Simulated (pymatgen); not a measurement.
# EuZn₂Si₂: X-ray and neutron lines compared

EuZn₂Si₂, tetragonal, space group I4/mmm (No. 139), a = 4.241 Å and c = 10.146 Å (computed by DFT). Both patterns were computed from this one structure by kinematic theory, for Mo Kα₁ radiation (0.7093 Å) and neutrons of 2.0775 Å (nuclear scattering alone). The axis d doesn’t depend on the wavelength, so lines of the same planes stand at the same place.

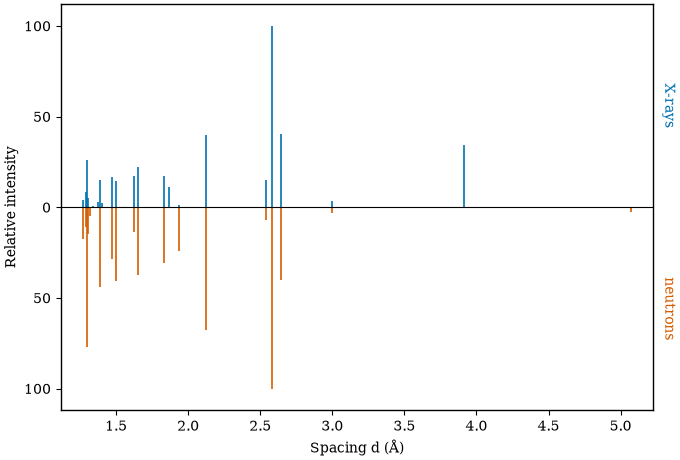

(112), at d = 2.582 Å, is the strongest line with both in the range shown. (312) goes from 26 % with X-rays to 77 % with neutrons. X-rays scatter from electrons, so Eu with 63 of them outweighs Si with 14, and the atoms' scattering falls off towards small d. Neutrons scatter from nuclei, without such a fall-off, and with scattering lengths that have nothing to do with the number of electrons: 7.2 fm for Eu, 5.7 fm for Zn and 4.1 fm for Si. Both patterns are scaled to their strongest line in the range shown, and some weak lines are left out. The structure is taken as given: this run doesn't tell whether it is the form that the compound takes at room conditions.

Run times and hardware (pymatgen, EuZn2Si2), all on 1 thread of Arm Neoverse V2, shared host:

| run | wall time |
| --- | --- |
| X-ray powder pattern | 1.3 s |
| neutron powder pattern | 1.2 s |
